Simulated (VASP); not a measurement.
# The crystal structure of TiFe

TiFe in the cubic space group Pm3̄m; a = 2.913 Å. Cell and atoms were relaxed with PBEsol in VASP.

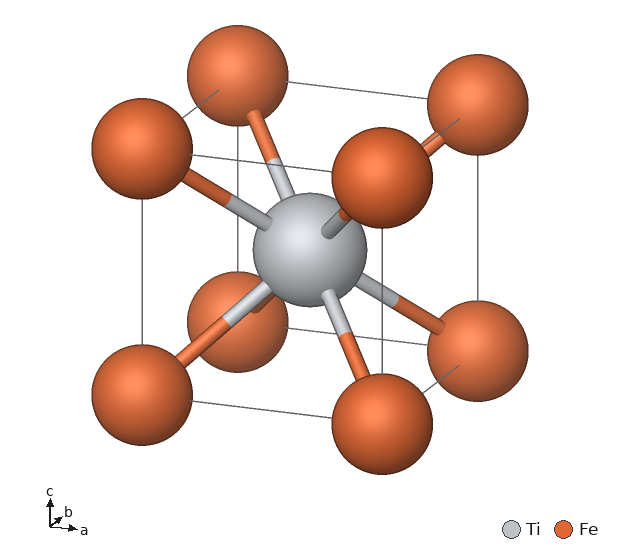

Thin lines mark the conventional cell.

Around each Ti lie eight Fe and six Ti, eight at 2.52 Å and six at 2.91 Å. Each Fe has eight Ti neighbours, 2.52 Å away, at the corners of a regular cube.

The conventional cell holds 1 formula unit in 24.7 Å³, which makes a density of 6.96 g/cm³.

Cost of the run (VASP, cell relaxation, PBEsol, spin-polarised, TiFe, 2 atoms, k-mesh 16×16×16, cutoff 450 eV): 3.7 min of wall time on 4 MPI ranks of AMD EPYC 7R43 (Zen 3), shared host.
